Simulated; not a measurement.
# TaOF: what a guessed cell relaxes into, part 2 of 4

The task: take a trial cell of TaOF to zero force and stress.

DFT PBE, scalar-relativistic, plane waves, PAW.

**4. A loose first relaxation**

The input, input.yaml:

```yaml
crystal:
  lattice:
    - [3.50196932, 0.0, 0.0]
    - [-1.75098466, 3.03279439, 0.0]
    - [0.0, 0.0, 3.93710756]
  atoms:
    - { symbol: Ta, position: [0.33333333, 0.66666667, 0.5] }
    - { symbol: O, position: [0.66666667, 0.33333333, 0.0] }
    - { symbol: F, position: [0.0, 0.0, 0.5] }
basis:
  ecutwfc: 420
kpoints:
  mp_grid: { grid: [6, 6, 4] }
hamiltonian:
  xc: pbe
scf:
  occupations: { method: gaussian, width: 0.1 }
  lower_state_search: "off"
output:
  forces: true
  stress: true
  eigenvalues: true
relax:
  adjacent_minimum: "off"
  f_tol: 0.04
  max_steps: 70
  cell: { stress_tol: 0.4 }
```

On the command line:

```
$ dft run input.yaml --threads 1 --pin off --max-ram 2560MiB --backend cpu --events-out ev --progress --plain --runs-dir out
```

What it wrote:

```text
Warning: RAYON_NUM_THREADS=1 ignored (pool sized by the plan → 1); use --threads N
Engine: dft, x86_64-unknown-linux-gnu
Pseudopotentials: kind: paw
Pseudopotential: Ta, paw, valence charge 13, recommended cutoff 420 eV (normal), Ta.paw
Pseudopotential: O, paw, valence charge 6, recommended cutoff 420 eV (normal), O.paw
Pseudopotential: F, paw, valence charge 7, recommended cutoff 420 eV (normal), F.paw
Functional definition: PBE
  parameter kappa = 0.804
  parameter beta = 0.06672455060314922
  exchange = pbe_x(kappa = kappa, mu = beta*pi^2/3)
  correlation = pbe_c(beta = beta)
Crystal: 3 atoms, lattice volume = 41.815 Å³
Basis set: ecut = 420 eV, 823 PW (Γ), exchange–correlation on 48×48×54 points (8 copies of the dense FFT grid, shifted against one another)
Bands: 17, of which v1, the nominal top of the filled ones, is band 13 counted from 1 (12 counted from 0)
Symmetry: 12 space group operations
Space group: P-6m2 (ITA 187), of the structure as read, at distance tolerance 3.5e-5 Å
k-points: 21 of 144 (time reversal used)
Non-local potential: Ta, projectors of the file, l = 0: 3, l = 1: 2, l = 2: 2, l = 3: 1
Non-local potential: O, projectors of the file, l = 0: 2, l = 1: 2, l = 2: 1
Non-local potential: F, projectors of the file, l = 0: 2, l = 1: 2, l = 2: 1
PAW form: soft (Blöchl's): semilocal exchange-correlation on the pseudo side does not see the compensation charge
PAW one-centre angular grid: Ta, 590 points (default); XC on 64 Gauss nodes
PAW one-centre angular grid: O, 110 points (default); XC on 64 Gauss nodes
PAW one-centre angular grid: F, 110 points (default); XC on 64 Gauss nodes
Initial density: superposition of atomic densities (neutral atoms: chi_scale 0, normalization atom), corrected by the library's trained network
Initial wavefunctions: pseudopotential atomic-orbital guess
Functional: x = pbe(κ = 0.804, μ = 0.2195149727645171), c = pbe(β = 0.06672455060314922)
SCF iter   1: F=—  HF=-11304.420791 eV  |F-HF|=—  |Δ(HF+E_count)|=         —  Δρ=1.20e-2  dr2=5.29e-2  ethr=1.77e-3  ⟨swp⟩=5.7  Hψ=1694  notcnv=0
preconditioner: auto → LDOS  [metal: Δε(μ)=0.041 eV  Ē_g=8.839 eV  σ=0.100 eV  W_gap=0.22  n_scr=8 (ndim 8)  ℏωp=23.0 eV  f_vac=0.020  D(μ)=2.45/eV (n_scr^D=22)  β→1.0]
SCF iter   2: F=—  HF=-11304.419454 eV  |F-HF|=—  |Δ(HF+E_count)|=   1.34e-3  Δρ=7.89e-3  dr2=2.37e-2  ethr=2.03e-4  ⟨swp⟩=2.0  Hψ=761  notcnv=0
SCF iter   3: F=—  HF=-11304.416274 eV  |F-HF|=—  |Δ(HF+E_count)|=   3.18e-3  Δρ=1.29e-3  dr2=6.58e-4  ethr=9.11e-5  ⟨swp⟩=2.0  Hψ=444  notcnv=0
SCF iter   4: F=—  HF=-11304.416293 eV  |F-HF|=—  |Δ(HF+E_count)|=   1.88e-5  Δρ=2.44e-4  dr2=2.05e-5  ethr=2.53e-6  ⟨swp⟩=2.0  Hψ=506  notcnv=0
SCF iter   5: F=—  HF=-11304.416637 eV  |F-HF|=—  |Δ(HF+E_count)|=   3.44e-4  Δρ=8.97e-5  dr2=2.80e-6  ethr=7.89e-8  ⟨swp⟩=2.0  Hψ=545  notcnv=0
SCF iter   6: F=-11304.416637 eV  HF=-11304.416637 eV  |F-HF|=5.90e-9  |Δ(HF+E_count)|=   4.00e-7  Δρ=1.53e-5  dr2=7.35e-8  ethr=3.85e-10  ⟨swp⟩=3.5  Hψ=1512  notcnv=0
SCF 1 converged in 6 iterations: F = -11304.416637 eV  dr2 = 7.35e-8
relax step   1: F+E_penalty+E_count = -11304.41663732 eV  Δ(F+E_penalty+E_count) = +0.000e0 eV  max|allowed force component| = 2.467e-17 eV/Å  Δτ_max = 0.0000 Å  P = -10.633 GPa  Ω = 41.815 Å³  (6 SCF iters, dr2 threshold 1.00e-7 eV, accepted)
Crystal: 3 atoms, lattice volume = 39.992 Å³
Basis set: ecut = 420 eV, 787 PW (Γ), exchange–correlation on 48×48×54 points (8 copies of the dense FFT grid, shifted against one another)
Initial density: handed on by an earlier stage of this run
Initial wavefunctions: those handed on with the density
iter 1 solved again at ethr=2.58e-4 eV; its pass at ethr=3.10e-3 eV (dr2=6.71e-2 eV) is discarded
SCF iter   1: F=—  HF=-11304.915695 eV  |F-HF|=—  |Δ(HF+E_count)|=         —  Δρ=1.22e-2  dr2=6.88e-2  ethr=2.58e-4  ⟨swp⟩=1.0  Hψ=2076  notcnv=0
preconditioner: auto → none  [metal: Δε(μ)=0.071 eV  Ē_g=8.992 eV  σ=0.100 eV  W_gap=0.35  n_scr=8 (ndim 8)  ℏωp=23.5 eV  f_vac=0.005  D(μ)=2.19/eV (n_scr^D=20)]
SCF iter   2: F=—  HF=-11304.897690 eV  |F-HF|=—  |Δ(HF+E_count)|=   1.80e-2  Δρ=2.65e-3  dr2=2.02e-3  ethr=2.58e-4  ⟨swp⟩=2.6  Hψ=534  notcnv=0
SCF iter   3: F=—  HF=-11304.897496 eV  |F-HF|=—  |Δ(HF+E_count)|=   1.94e-4  Δρ=9.18e-4  dr2=2.03e-4  ethr=7.75e-6  ⟨swp⟩=2.0  Hψ=609  notcnv=0
SCF iter   4: F=—  HF=-11304.897907 eV  |F-HF|=—  |Δ(HF+E_count)|=   4.11e-4  Δρ=2.12e-4  dr2=9.84e-6  ethr=7.82e-7  ⟨swp⟩=2.5  Hψ=500  notcnv=0
iter 5 did not close the SCF: its close was put off for the readings that it lacked (scf_convergence_deferred on its scf_iter line)
SCF iter   5: F=-11304.897907 eV  HF=-11304.897907 eV  |F-HF|=1.28e-7  |Δ(HF+E_count)|=   1.40e-7  Δρ=3.56e-5  dr2=2.04e-7  ethr=3.78e-8  ⟨swp⟩=2.3  Hψ=566  notcnv=0
SCF iter   6: F=-11304.897907 eV  HF=-11304.897907 eV  |F-HF|=4.14e-9  |Δ(HF+E_count)|=   1.72e-7  Δρ=6.59e-6  dr2=9.48e-9  ethr=7.84e-10  ⟨swp⟩=2.6  Hψ=1311  notcnv=0
SCF 2 converged in 6 iterations: F = -11304.897907 eV  dr2 = 9.48e-9
relax step   2: F+E_penalty+E_count = -11304.89790694 eV  Δ(F+E_penalty+E_count) = -4.813e-1 eV  max|allowed force component| = 9.098e-17 eV/Å  Δτ_max = 0.0000 Å  P = -9.821 GPa  Ω = 39.992 Å³  energy of the carried Pulay correction = +6.980e-3 eV  (6 SCF iters, dr2 threshold 3.00e-7 eV, accepted)
Crystal: 3 atoms, lattice volume = 38.319 Å³
Basis set: ecut = 420 eV, 761 PW (Γ), exchange–correlation on 48×48×54 points (8 copies of the dense FFT grid, shifted against one another)
iter 1 solved again at ethr=4.43e-4 eV; its pass at ethr=3.10e-3 eV (dr2=1.15e-1 eV) is discarded
SCF iter   1: F=—  HF=-11305.419215 eV  |F-HF|=—  |Δ(HF+E_count)|=         —  Δρ=1.74e-2  dr2=1.18e-1  ethr=4.43e-4  ⟨swp⟩=1.0  Hψ=2079  notcnv=0
preconditioner: auto → none  [insulator: Δε(μ)=0.102 eV  Ē_g=9.254 eV  σ=0.100 eV  W_gap=0.51  n_scr=8 (ndim 8)  ℏωp=24.0 eV  f_vac=0.003  D(μ)=1.27/eV (n_scr^D=8)  ε∞_Penn≈7.7]
SCF iter   2: F=—  HF=-11305.393064 eV  |F-HF|=—  |Δ(HF+E_count)|=   2.62e-2  Δρ=5.14e-3  dr2=5.93e-3  ethr=4.43e-4  ⟨swp⟩=2.1  Hψ=461  notcnv=0
SCF iter   3: F=—  HF=-11305.392798 eV  |F-HF|=—  |Δ(HF+E_count)|=   2.66e-4  Δρ=1.63e-3  dr2=5.15e-4  ethr=2.28e-5  ⟨swp⟩=1.6  Hψ=498  notcnv=0
SCF iter   4: F=—  HF=-11305.392830 eV  |F-HF|=—  |Δ(HF+E_count)|=   3.22e-5  Δρ=4.12e-4  dr2=3.50e-5  ethr=1.98e-6  ⟨swp⟩=2.4  Hψ=514  notcnv=0
SCF iter   5: F=—  HF=-11305.393219 eV  |F-HF|=—  |Δ(HF+E_count)|=   3.89e-4  Δρ=6.64e-5  dr2=1.10e-6  ethr=1.34e-7  ⟨swp⟩=2.2  Hψ=546  notcnv=0
SCF iter   6: F=-11305.393219 eV  HF=-11305.393219 eV  |F-HF|=6.62e-9  |Δ(HF+E_count)|=   2.62e-7  Δρ=1.01e-5  dr2=1.84e-8  ethr=1.15e-9  ⟨swp⟩=5.9  Hψ=1686  notcnv=0
SCF 3 converged in 6 iterations: F = -11305.393219 eV  dr2 = 1.84e-8
relax step   3: F+E_penalty+E_count = -11305.39321917 eV  Δ(F+E_penalty+E_count) = -4.953e-1 eV  max|allowed force component| = 7.363e-17 eV/Å  Δτ_max = 0.0000 Å  P = -9.114 GPa  Ω = 38.319 Å³  energy of the carried Pulay correction = +1.367e-2 eV  (6 SCF iters, dr2 threshold 3.00e-7 eV, accepted)
[... from here on, the SCF cycles and remarks between the steps are left out ...]
relax step   4: F+E_penalty+E_count = -11305.91500796 eV  Δ(F+E_penalty+E_count) = -5.218e-1 eV  max|allowed force component| = 6.245e-17 eV/Å  Δτ_max = 0.0000 Å  P = -8.232 GPa  Ω = 36.713 Å³  energy of the carried Pulay correction = +2.036e-2 eV  (6 SCF iters, dr2 threshold 3.00e-7 eV, accepted)
relax step   5: F+E_penalty+E_count = -11306.42439698 eV  Δ(F+E_penalty+E_count) = -5.094e-1 eV  max|allowed force component| = 3.309e-16 eV/Å  Δτ_max = 0.0000 Å  P = -7.179 GPa  Ω = 35.126 Å³  energy of the carried Pulay correction = +2.724e-2 eV  (6 SCF iters, dr2 threshold 3.00e-7 eV, accepted)
relax step   6: F+E_penalty+E_count = -11306.83771333 eV  Δ(F+E_penalty+E_count) = -4.133e-1 eV  max|allowed force component| = 6.322e-17 eV/Å  Δτ_max = 0.0000 Å  P = -3.661 GPa  Ω = 33.463 Å³  energy of the carried Pulay correction = +3.472e-2 eV  (6 SCF iters, dr2 threshold 3.00e-7 eV, accepted)
relax step   7: F+E_penalty+E_count = -11306.93150209 eV  Δ(F+E_penalty+E_count) = -9.379e-2 eV  max|allowed force component| = 2.930e-17 eV/Å  Δτ_max = 0.0000 Å  P = -13.625 GPa  Ω = 34.289 Å³  energy of the carried Pulay correction = +3.146e-2 eV  (6 SCF iters, dr2 threshold 3.00e-7 eV, accepted)
relax step   8: F+E_penalty+E_count = -11306.99774600 eV  Δ(F+E_penalty+E_count) = -6.624e-2 eV  max|allowed force component| = 1.542e-17 eV/Å  Δτ_max = 0.0000 Å  P = +8.998 GPa  Ω = 30.781 Å³  energy of the carried Pulay correction = +4.744e-2 eV  (6 SCF iters, dr2 threshold 3.00e-7 eV, accepted)
relax step   9: F+E_penalty+E_count = -11307.03728086 eV  Δ(F+E_penalty+E_count) = -3.953e-2 eV  max|allowed force component| = 2.055e-16 eV/Å  Δτ_max = 0.0000 Å  P = +0.378 GPa  Ω = 32.079 Å³  energy of the carried Pulay correction = +4.123e-2 eV  (6 SCF iters, dr2 threshold 3.00e-7 eV, accepted)
relax step  10: F+E_penalty+E_count = -11307.04603723 eV  Δ(F+E_penalty+E_count) = -8.756e-3 eV  max|allowed force component| = 1.673e-16 eV/Å  Δτ_max = 0.0000 Å  P = -0.298 GPa  Ω = 32.049 Å³  energy of the carried Pulay correction = +4.144e-2 eV  (6 SCF iters, dr2 threshold 3.00e-7 eV, accepted)
relax step  11: F+E_penalty+E_count = -11307.04657993 eV  Δ(F+E_penalty+E_count) = -5.427e-4 eV  max|allowed force component| = 1.515e-16 eV/Å  Δτ_max = 0.0000 Å  P = -0.012 GPa  Ω = 32.027 Å³  energy of the carried Pulay correction = +4.153e-2 eV  (6 SCF iters, dr2 threshold 3.00e-7 eV, accepted)
relax step  12: F+E_penalty+E_count = -11307.04836529 eV  Δ(F+E_penalty+E_count) = -1.785e-3 eV  max|allowed force component| = 1.565e-16 eV/Å  Δτ_max = 0.0000 Å  P = +0.022 GPa  Ω = 32.027 Å³  stress off target by 6.65e-1 GPa  SCF on the basis re-selected at this cell (its energy is not comparable with the rows above)  (6 SCF iters)
relax step  13: F+E_penalty+E_count = -11307.04855103 eV  Δ(F+E_penalty+E_count) = -1.857e-4 eV  max|allowed force component| = 1.688e-16 eV/Å  Δτ_max = 0.0000 Å  P = +0.007 GPa  Ω = 32.020 Å³  energy of the carried Pulay correction = +5.155e-5 eV  (6 SCF iters, dr2 threshold 3.00e-7 eV, accepted)
iter 1 solved again at ethr=5.60e-8 eV; its pass at ethr=3.10e-3 eV (dr2=1.45e-5 eV) is discarded
SCF iter   1: F=—  HF=-11307.048722 eV  |F-HF|=—  |Δ(HF+E_count)|=         —  Δρ=2.26e-5  dr2=5.19e-8  ethr=5.60e-8  ⟨swp⟩=3.0  Hψ=2629  notcnv=0
preconditioner: auto → none  [metal: Δε(μ)=0.076 eV  Ē_g=9.910 eV  σ=0.100 eV  W_gap=0.38  n_scr=8 (ndim 8)  ℏωp=26.2 eV  f_vac=0.000  D(μ)=2.08/eV (n_scr^D=20)]
SCF iter   2: F=—  HF=-11307.048388 eV  |F-HF|=—  |Δ(HF+E_count)|=   3.34e-4  Δρ=1.30e-5  dr2=2.37e-8  ethr=2.00e-10  ⟨swp⟩=3.0  Hψ=764  notcnv=0
SCF iter   3: F=—  HF=-11307.048388 eV  |F-HF|=—  |Δ(HF+E_count)|=   1.70e-9  Δρ=7.82e-6  dr2=6.14e-9  ethr=9.10e-11  ⟨swp⟩=1.1  Hψ=359  notcnv=0
iter 4 did not close the SCF: its close was put off for the readings that it lacked (scf_convergence_deferred on its scf_iter line)
SCF iter   4: F=-11307.048388 eV  HF=-11307.048388 eV  |F-HF|=1.35e-10  |Δ(HF+E_count)|=   5.45e-9  Δρ=1.30e-6  dr2=1.41e-10  ethr=2.36e-11  ⟨swp⟩=2.4  Hψ=562  notcnv=0
iter 5 did not close the SCF: its close was put off for the readings that it lacked (scf_convergence_deferred on its scf_iter line)
SCF iter   5: F=-11307.048388 eV  HF=-11307.048388 eV  |F-HF|=1.82e-12  |Δ(HF+E_count)|=  1.89e-10  Δρ=2.08e-7  dr2=6.79e-12  ethr=1.00e-12  ⟨swp⟩=2.0  Hψ=500  notcnv=0
SCF iter   6: F=-11307.048388 eV  HF=-11307.048388 eV  |F-HF|=3.64e-12  |Δ(HF+E_count)|=  5.46e-12  Δρ=7.43e-8  dr2=8.38e-13  ethr=1.00e-12  ⟨swp⟩=1.9  Hψ=866  notcnv=0
SCF 14 converged in 6 iterations: F = -11307.048388 eV  dr2 = 8.38e-13
relax step  14: F+E_penalty+E_count = -11307.04838803 eV  Δ(F+E_penalty+E_count) = +1.630e-4 eV  max|allowed force component| = 1.688e-16 eV/Å  Δτ_max = 0.0000 Å  P = +0.004 GPa  Ω = 32.020 Å³  stress off target by 1.13e-2 GPa  SCF on the basis re-selected at this cell (its energy is not comparable with the rows above)  (6 SCF iters)
basis re-selected at this cell: Δ(F+E_penalty+E_count) = +1.630e-4 eV, ΔP = -0.003 GPa vs the last step (what re-selecting the basis moved, of the pressure what is left beyond the Pulay correction that the steps carried, after the strain that the cell walked since its last selection, with what the two solves' SCF thresholds leave and, on support functions, any second-order correction that the steps lacked; it is no measure of the basis error at this ecutwfc). This SCF's stress stands 1.13e-2 GPa from its target on what of the cell is left free (relax.cell.stress_tol is 4.00e-1 GPa) and its largest allowed force component is 1.69e-16 eV/Å (relax.f_tol is 4.00e-2 eV/Å): within both
SCF converged after 6 iterations
Free energy (F): -11307.048388 eV
Harris-Foulkes:  -11307.048388 eV  (|F-HF|=3.64e-12)
Internal energy: -11307.037982 eV  (E = F + TS)
E sigma→0 (E₀):  -11307.043185 eV
Entropy (-TS):   -0.010406 eV (-3.469 meV/atom)
Fermi energy:    16.275597 eV
--- Per-component energies (eV) ---
  E_band       = -125.448915
  E_kinetic    = 746.403264
  E_local      = -1258.748337  (includes V_loc(G=0)·N_el)
  E_nonlocal   = 134.643031
  E_hartree    = 432.391036
  E_xc         = -371.062188
  E_vxc        = -399.280847  (∫ρ·V_xc dr)
  E_paw        = -8754.109039  (= ΣΔE_a)
  E_vpaw       = -213.252662  (= ΣTr[D̂ρ^β])
  E_aug_tail   = 0.004565  (compensation charges beyond the density's cutoff)
  E_ewald      = -2236.560315
  E_smearing   = -0.010406  (= −TS)
  E_closure    = -0.000000  (closes the sum)
  Σ components = -11307.048388   (vs F -11307.048388, Δ=0.00e0)
--- Forces (eV/Å), atoms counted from 1 ---
  atom   1  Ta     0.00000000    -0.00000000     0.00000000
  atom   2  O      0.00000000     0.00000000     0.00000000
  atom   3  F      0.00000000    -0.00000000     0.00000000
  max |Σ_I F_I| component: 1.60e-16 eV/Å
--- Stress (GPa, compression-positive) ---
        0.011253       0.000000       0.000000
        0.000000       0.011253      -0.000000
        0.000000      -0.000000      -0.010693
  P = ⅓ Tr σ = 0.0039 GPa (0.039 kbar)
--- Band table (eV; the first three rows and the last of 21) ---
  k-point 0: bands = ["-54.0306", "-20.7660", "-20.7660", "-19.3591", "-11.9822", "-3.3643", "5.2439", "5.2439", "8.2867", "11.6131", "11.6131", "12.2507", "13.1378", "17.9074", "18.4619", "18.4619", "19.5525"]
  k-point 1: bands = ["-53.9953", "-20.7116", "-20.7116", "-19.8943", "-11.8346", "-3.0830", "5.5234", "5.5234", "7.5931", "10.9199", "11.3431", "11.3431", "15.4803", "16.5936", "16.5936", "19.1668", "19.1668"]
  k-point 2: bands = ["-53.9598", "-20.6565", "-20.6565", "-20.3924", "-11.6843", "-2.7962", "5.8285", "5.8285", "7.1009", "9.2641", "10.9615", "10.9615", "15.6765", "15.6765", "18.4214", "18.4214", "20.3148"]
  k-point 20: bands = ["-53.9550", "-20.8821", "-20.7389", "-20.3591", "-11.2373", "-2.8542", "5.7109", "5.9237", "6.4793", "9.7436", "11.2883", "11.2924", "14.9577", "17.5586", "18.2234", "18.3428", "20.7227"]
--- Relaxed structure (12 steps of the walk, 12 accepted, 2 SCFs on fresh bases) ---
  F+E_penalty+E_count = -11307.04838803 eV   max|allowed force component| = 1.688e-16 eV/Å   (the final SCF, on the basis selected at the relaxed cell)
  cell:  # Å, volume = 32.0204 Å³
    - [3.659527231332255, -4.210180634772956e-33, 1.644389432994766e-17]
    - [-1.8297636156661274, 3.169243548174665, -8.221947164973829e-18]
    - [1.8487135326809392e-17, 2.4758893556878284e-33, 2.760868371300016]
  atoms:
    - { symbol: Ta, position: [0.3333333333333333, 0.6666666666666666, 0.5] }
    - { symbol: O, position: [0.6666666666666666, 0.3333333333333333, 0.0] }
    - { symbol: F, position: [1.925929944387236e-33, -1.62870988290196e-33, 0.5] }
```

Wall time 13 s (1 thread of Intel Xeon 6975P-C (Granite Rapids), shared host); peak memory 0.37 GiB.

Step by step:

```csv
step,E - E(step 1) (eV/cell),largest force component (eV/Å),pressure (GPa),volume (Å³)
1,0.0000,0.0000,-10.63,41.82
2,-0.4813,0.0000,-9.82,39.99
3,-0.9766,0.0000,-9.11,38.32
4,-1.4984,0.0000,-8.23,36.71
5,-2.0078,0.0000,-7.18,35.13
6,-2.4211,0.0000,-3.66,33.46
7,-2.5149,0.0000,-13.62,34.29
8,-2.5811,0.0000,9.00,30.78
9,-2.6206,0.0000,0.38,32.08
10,-2.6294,0.0000,-0.30,32.05
11,-2.6299,0.0000,-0.01,32.03
12,-2.6317,0.0000,0.02,32.03
13,-2.6319,0.0000,0.01,32.02
14,-2.6318,0.0000,0.00,32.02
```

Step 1 is the start. Steps 12, 14 each repeat the geometry before them on a plane-wave basis chosen anew, so the energy can jump there without any move.

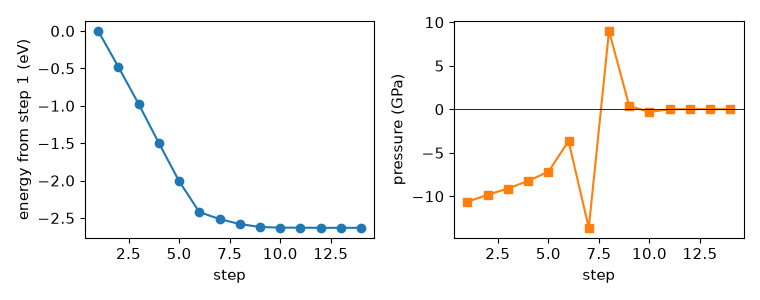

Energy and pressure along the relaxation.

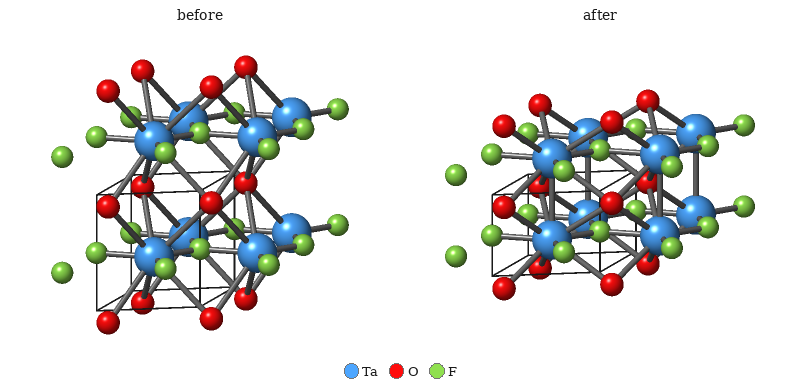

The structure before (left) and after (right) the relaxation, drawn at the same scale.

|  | before | after | change |
| --- | --- | --- | --- |
| a (Å) | 3.502 | 3.660 | +4.5 % |
| b (Å) | 3.502 | 3.660 | +4.5 % |
| c (Å) | 3.937 | 2.761 | -29.9 % |
| volume (Å³/atom) | 13.94 | 10.67 | -23.4 % |
| shortest distance (Å) | 2.022 | 2.113 | +4.5 % |
| space group (0.01 Å) | P-6m2 | P-6m2 | same |

Forces and stress were held to the start's 12 operations: a distortion of lower symmetry was not tested.

**5. Another rough relaxation**

The end of the coarse run is made exact in the group found at a tolerance of 0.06 Å and reduced to its primitive cell.

The input, input.yaml:

```yaml
crystal:
  lattice:
    - [3.6595272313, 0.0, 0.0]
    - [-1.8297636157, 3.1692435482, 0.0]
    - [0.0, 0.0, 2.7608683713]
  atoms:
    - { symbol: Ta, position: [0.3333333333, 0.6666666667, 0.5] }
    - { symbol: O, position: [0.6666666667, 0.3333333333, 0.0] }
    - { symbol: F, position: [0.0, 0.0, 0.5] }
basis:
  ecutwfc: 420
kpoints:
  mp_grid: { grid: [6, 6, 6] }
hamiltonian:
  xc: pbe
scf:
  occupations: { method: gaussian, width: 0.1 }
  lower_state_search: "off"
output:
  forces: true
  stress: true
  eigenvalues: true
relax:
  adjacent_minimum: "off"
  f_tol: 0.04
  max_steps: 70
  cell: { stress_tol: 0.4 }
```

On the command line:

```
$ dft run input.yaml --threads 1 --pin off --max-ram 2560MiB --backend cpu --events-out ev --progress --plain --runs-dir out
```

What it wrote (excerpt; [...] marks lines left out):

```text
[...]
relax step   7: F+E_penalty+E_count = -11307.44457320 eV  Δ(F+E_penalty+E_count) = +2.065e-4 eV  max|allowed force component| = 1.079e-17 eV/Å  Δτ_max = 0.0000 Å  P = -0.036 GPa  Ω = 31.053 Å³  stress off target by 4.97e-2 GPa  SCF on the basis re-selected at this cell (its energy is not [...]
SCF converged after 6 iterations
Free energy (F): -11307.444573 eV
[...]
E sigma→0 (E₀):  -11307.442280 eV
[...]
  cell:  # Å, volume = 31.0533 Å³
    - [3.6761417687179825, 2.8998562849116913e-11, 1.4796719576566097e-34]
    - [-1.8380708843841047, 3.1836321596083317, -7.398359788384132e-35]
    - [1.1163134606073547e-34, 2.9137140848752267e-88, 2.653340079761351]
  atoms:
    - { symbol: Ta, position: [0.33333333333333326, 0.6666666666666665, 0.5] }
    - { symbol: O, position: [0.6666666666666665, 0.33333333333333337, 5.345529420184391e-51] }
    - { symbol: F, position: [-1.090359267214939e-34, -1.8737228316240166e-34, 0.5] }
```

Run time: 7.3 s. Hardware: 1 thread of Intel Xeon 6975P-C (Granite Rapids), shared host; peak memory 0.36 GiB.

**6. Spin check on a coarse mesh**

The input, input.yaml:

```yaml
crystal:
  lattice:
    - [3.6761417687, 0.0, 0.0]
    - [-1.8380708844, 3.1836321596, 0.0]
    - [0.0, 0.0, 2.6533400798]
  atoms:
    - { symbol: Ta, position: [0.3333333333, 0.6666666667, 0.5], spin: 1.0 }
    - { symbol: O, position: [0.6666666667, 0.3333333333, 0.0] }
    - { symbol: F, position: [0.0, 0.0, 0.5] }
basis:
  ecutwfc: 420
kpoints:
  mp_grid: { grid: [6, 6, 6] }
hamiltonian:
  xc: pbe
scf:
  occupations: { method: gaussian, width: 0.1 }
  lower_state_search: "off"
output:
  forces: true
  stress: true
  eigenvalues: true
  populations: true
magnetization:
  spin_polarized: true
```

On the command line:

```
$ dft run input.yaml --threads 1 --pin off --max-ram 2560MiB --backend cpu --events-out ev --progress --plain --runs-dir out
```

What it wrote (excerpt; [...] marks lines left out):

```text
[...]
SCF converged after 16 iterations
Magnetization: -0.0000 μB (13.0000 up, 13.0000 down)
Absolute magnetization: 0.0000 μB (∫|ρ↑−ρ↓|, with the PAW one-centre terms)
Spin contamination: 0.0000 ħ² per cell (⟨S²⟩ above its minimum at these occupations)
Per-site moments (μB) at R_I (Å): [(-1.4415405985675356e-7, 0.875498843890998), (5.59411007433776e-7, 1.032464193620298), (1.384743502374812e-7, 0.875498843890998)]
[...]
--- Band table (eV; the first three rows and the last of 56) ---
  k-point 0 ↑: bands = ["-53.5550", "-20.2424", "-20.2424", "-18.7989", "-11.2499", "-2.8988", "5.8975", "5.8975", "9.2583", "12.0749", "12.0749", "12.1455", "14.0148", "18.7458", "19.3522", "19.3522", "20.2025", "20.2025"]
[...]
--- Löwdin populations: 3 sites ---
  site symbol       q [e]    m [muB]
     0     Ta     11.7878    -0.0000
     1      O      6.7534     0.0000
     2      F      7.3497     0.0000
  spilling = 0.004197 (of n_electrons = 26.000000)
```

It took 3.3 s on 1 thread of Intel Xeon 6975P-C (Granite Rapids), shared host; peak memory 0.36 GiB.

By site:

```
atom  Löwdin electrons
 Ta1             11.79
  O2              6.75
  F3              7.35
```

The same cell is solved with trial moments on Ta. The largest site moment that stays is 0.00 μB and the cell's total 0.00 μB. The workflow keeps spin only above 0.25 μB on a site, so the next run goes without spin.

(Continued in part 3 of 4.)
